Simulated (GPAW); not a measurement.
# Electron bands of GaAs

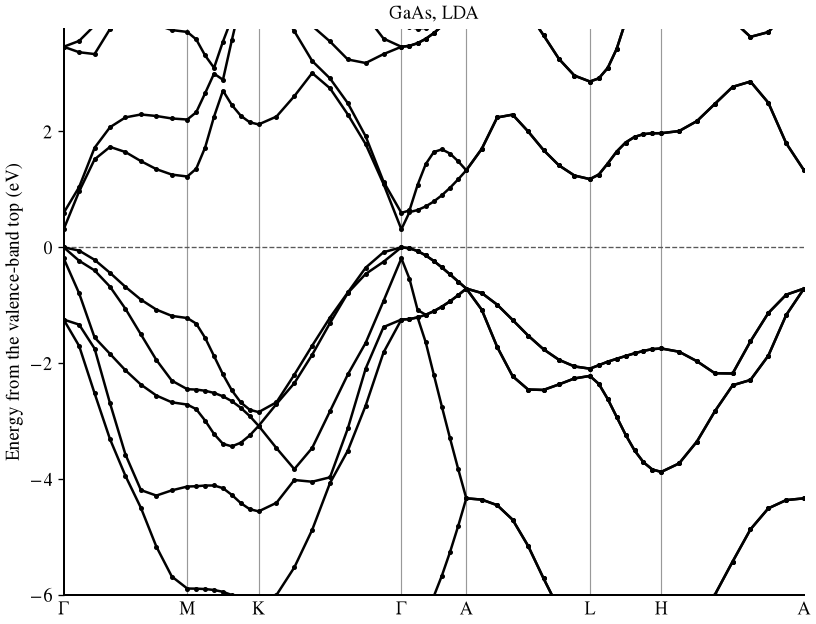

GaAs (space group P6₃mc, No. 186), a = 3.994 Å and c = 6.586 Å. These bands were taken from an LDA calculation by GPAW (a plane-wave cutoff of 450 eV). Dots are the computed points. Zero is the top of the valence band.

Both band edges lie at Γ on this path. The gap is 0.31 eV and direct on this path, to within 0.01 eV. Gaps from LDA tend to fall short of measured ones, often by a third or more. The run leaves out spin–orbit coupling, which splits some of these bands by up to a few tenths of an eV.

```
point  highest filled (eV)  lowest empty (eV)  difference (eV)
    Γ                 0.00               0.31             0.31
    M                −1.22               1.22             2.44
    K                −2.85               2.12             4.97
    A                −0.71               1.33             2.04
    L                −2.10               1.18             3.27
    H                −1.75               1.97             3.72
```

Measured cost of this study's runs, whether or not they are used above (GPAW, LDA, GaAs, 4 atoms, cutoff 450 eV), all on 8 MPI ranks of AMD EPYC 7R13 (Zen 3), shared host:

| run | k-mesh | wall time |
| --- | --- | --- |
| SCF | 6×6×4 | 4.7 s |
| bands | – | 5.8 s |

Each time is that of one step. Some steps read the files of earlier runs, which need not all be listed here.
